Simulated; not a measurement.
# C (P6_3/mmc, 4 atoms in the cell): from the cell to its phonons, part 2 of 2

How does C (P6_3/mmc, 4 atoms in the cell) vibrate, and is this structure a minimum?

DFT LDA, scalar-relativistic, plane waves, PAW.

So far. Step 3 (Relaxing to small forces for the phonons): The forces vanish by symmetry and the pressure is -0.003 GPa, within the tolerances set. The cell now holds 8.61 Å³/atom. The relaxed cell has a = 2.445, c = 6.649 Å (conventional setting).

The database entry behind the starting cell differs from later determinations by our own check (0.1 to 0.3 % short, probably kX units), so it need not match the best structure at ambient conditions.

### 4. Modes at Γ

The zone centre is the only wavevector solved here; it holds the modes that light can see, as far as symmetry allows. No field response is asked, since the mesh shows no gap.

input.yaml

```yaml
crystal:
  lattice:
    - [2.4449026416, 0.0, 0.0]
    - [-1.2224513208, 2.1173477974, 0.0]
    - [0.0, 0.0, 6.6494068753]
  atoms:
    - { symbol: C, position: [0.0, 0.0, 0.75] }
    - { symbol: C, position: [0.0, 0.0, 0.25] }
    - { symbol: C, position: [0.3333333333, 0.6666666667, 0.75] }
    - { symbol: C, position: [0.6666666667, 0.3333333333, 0.25] }
kpoints:
  mp_grid: { grid: [24, 24, 8] }
hamiltonian:
  xc: lda
scf:
  occupations: { method: methfessel_paxton, width: 0.2 }
output:
  eigenvalues: true
phonons:
  method: dfpt
```

Started as:

```sh
$ dft run input.yaml --threads 4 --pin off --max-ram 15360MiB --backend cpu --events-out ev --progress --plain --runs-dir out
```

Numbers of over 12 decimals in the logs are rounded to 6 here.

The log of the run:

```text
zone centre: on kpoints.mp_grid the ground state, and the responses unless they are solved on pairs of k-points, stand on 785 of the mesh's 4608 k-points, reduced under 4 symmetry operations, with k and −k counted as one. Each operation leaves every solved displacement unchanged or reverses it
[...]
Crystal: 4 atoms, lattice volume = 34.422 Å³
Basis set: ecut = 420 eV, 653 PW (Γ), exchange–correlation on 36×36×96 points (8 copies of the dense FFT grid, shifted against one another)
Bands: 12, of which v1, the nominal top of the filled ones, is band 8 counted from 1 (7 counted from 0)
Symmetry: 24 space group operations
k-points: 785 of 4608 (irreducible under 4 space group operations, time reversal used)
[...]
SCF iter   1: F=—  HF=-971.934323 eV  |F-HF|=—  |Δ(HF+E_count)|=         —  Δρ=5.96e-3  dr2=4.32e-3  ethr=1.77e-3  ⟨swp⟩=4.5  Hψ=49266  notcnv=0
[...]
SCF iter   8: F=-971.933769 eV  HF=-971.933769 eV  |F-HF|=2.27e-13  |Δ(HF+E_count)|=  5.23e-12  S|Δr|=    0.00e0  Δρ=4.19e-8  dr2=2.28e-13  ethr=1.00e-12  ⟨swp⟩=5.9  Hψ=39995  notcnv=0
SCF 1 converged in 8 iterations: F = -971.933769 eV  dr2 = 2.28e-13
[...]
DFPT response loops at Γ: preconditioner auto → Kerker (q_TF=auto, 2.401 Å⁻¹) (partly filled bands, converged f_vac=0.000); β = 1.00, the filter's whole step (`scf.mixing.beta` (0.50) is not read by the response loops under this deck's `scf.mixing.preconditioner`; to damp them name `kerker` or `kerker_dos`, under which they read `scf.mixing.beta`, and type it under 1.00, their step now; both keys bind the ground state too); Broyden in place of MSR1
SCF converged after 8 iterations
[...]
Free energy (F): -971.933769 eV
[...]
Internal energy: -971.933556 eV  (E = F + TS)
E sigma→0 (E₀):  -971.933716 eV
Entropy (-TS):   -0.000214 eV (-0.053 meV/atom)
Fermi energy:    6.959432 eV
[...]
--- Band table (eV; the first three rows and the last of 785) ---
  k-point 0: bands = [... 4 lower, 3.9879, 3.9879, 4.0071, 4.0071, 10.8669, 15.4383, 15.4383, 15.4946]
  k-point 1: bands = [... 4 lower, 3.9887, 3.9887, 4.0063, 4.0063, 11.0684, 15.4404, 15.4404, 15.4913]
  k-point 2: bands = [... 4 lower, 3.9909, 3.9909, 4.0044, 4.0044, 11.6427, 15.4464, 15.4464, 15.4850]
  k-point 784: bands = [... 4 lower, -2.0655, -2.0655, 4.1571, 4.1571, 9.8392, 9.8392, 17.2396, 17.2396]
--- Phonons (Γ-DFPT): 4 representative perturbations + reference, on 785 of 4608 k-points (Σ response iterations 12) ---
  k mesh reduced under 4 symmetry operations, with k and −k counted as one. Each operation leaves every solved displacement unchanged or reverses it
  ASR residual: 2.610e-5 → 0.000e0 eV/Å²; symmetrization residual: 4.354e-7 eV/Å²
  ASR residual per site (eV/Å²): 2.61e-5 2.61e-5 1.93e-5 1.93e-5
  Γ frequencies (cm⁻¹): 0.00 0.00 0.00 41.87 41.87 109.68 884.98 890.19 1599.27 1599.27 1603.70 1603.70
  non-analytic LO–TO correction: not included (Born effective charges unavailable; polar crystals: no LO–TO splitting at Γ)
```

The job ended after 31 s (4 threads of Arm Neoverse V1, shared host; peak memory 1.3 GiB).

The column dr2 measures how far the density is from self-consistency, as an energy; F and HF (Harris–Foulkes) agree once it is small.

Numbers from this step:

```yaml
sum_rule_residual_before_enforcement: 2.61e-5 eV/Å²
point_group: 6/mmm
highest_optical_mode_at_the_zone_centre_no_lo_to_term: 1604 cm⁻¹
lowest_optical_zone_centre_mode: 41.87 cm⁻¹
```

Patterns of degenerate modes are one choice out of their space. Modes at Γ:

```csv
mode,frequency (cm⁻¹),symmetry
1,0.0,acoustic
2,0.0,acoustic
3,0.0,acoustic
4,41.9,E2g
5,41.9,E2g
6,109.7,B1g
7,885.0,B1g
8,890.2,A2u
9,1599.3,E2g
10,1599.3,E2g
11,1603.7,E1u
12,1603.7,E1u
```

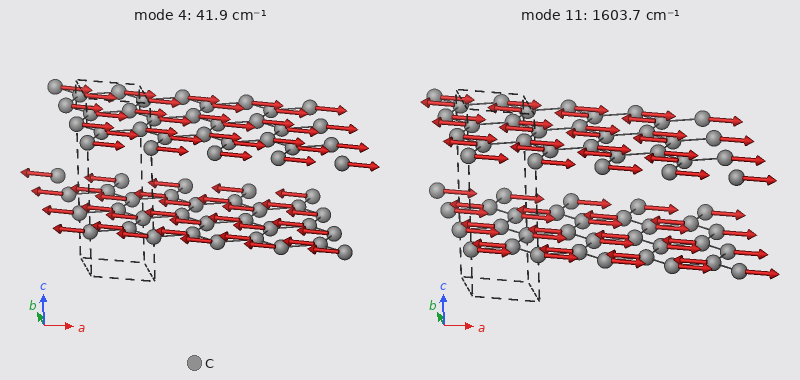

Displacement patterns of modes 4 and 11 at Γ; arrows are exaggerated. Bonds to atoms that aren't drawn are left out. 4×3×1 cells are drawn. Some periodic images of atoms are drawn too.

Before it was imposed, the acoustic sum rule was missed by 2.6e-5 eV/Å². Small misses are needed for a sound result but don't prove that mesh and cutoff are converged. The lowest optical mode is real, 41.9 cm⁻¹.

### 5. Summary of results

| Item | Value |
| --- | --- |
| space group after relaxation (within 0.01 Å) | P6_3/mmc |
| volume per atom | 8.61 Å³ |
| electronic character | no gap on this mesh |
| highest optical mode at the zone centre (no LO-TO term) | 1604 cm⁻¹ |
| lowest optical zone-centre mode | 41.9 cm⁻¹ |
| imaginary modes at Γ (the only wavevector solved) | none |

**Reading.** The structure is stable against zone-centre distortions, since no mode there is imaginary; other wavevectors were not solved, so zone-boundary instabilities are untested. The optical modes at Γ span 42 to 1604 cm⁻¹. No dispersion was computed. With no gap, or one that is small against the smearing, the frequencies hang on the k mesh and the smearing, most of all near Kohn anomalies. These are harmonic frequencies at zero temperature: anharmonic shifts, linewidths and thermal expansion are left out.

Computed beside measured:

| quantity | measured | LDA, PAW |
| --- | --- | --- |
| lattice constant a (Å) | 2.464 | 2.445 (-0.8 %) |
| lattice constant c (Å) | 6.711 | 6.649 (-0.9 %) |
| Raman mode, low-frequency E2g mode … (cm⁻¹) | 42 | 42 (-0.3 %) |
| infrared mode, A2u mode at Gamma (cm⁻¹) | 867 | 890 (+2.7 %) |
| infrared mode, E1u IR-active mode at Gamma (cm⁻¹) | 1588 | 1604 (+1.0 %) |

Measured values from arxiv:0705.2418 (2007) and arxiv:cond-mat/0510783 (2005).

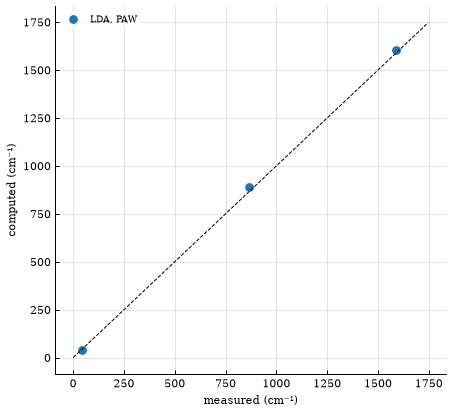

Computed against measured frequencies; the dashed line marks agreement.

Verdict: Measured modes were matched to the nearest mode of that symmetry; at LDA, PAW, 3 of them have a partner, and the computed frequencies miss them by 1.3 % on average (mean signed +1.1 %), which is good agreement. The lattice constant a is off by -0.8 %: fair agreement. The lattice constant c is off by -0.9 %: fair agreement. The grades are ours: good and fair within 0.7 and 1.5 % for the lattice constant a, 0.8 and 2 % for the lattice constant c, 3 and 7 % for the Raman mode and 3 and 7 % for the infrared mode. For lattice constants, Raman mode and infrared mode the calculation has a static lattice, without zero-point motion or thermal expansion.

[Logs are printed without paths, hosts, clocks, repeated set-up lines and the standing remarks that a program may print on its own settings, such as how far it seeks lower states.]

[Hosts, paths, dates, database ids (printed as entryN), source tags and the programs' standing remarks are cut or masked in the printed files.]
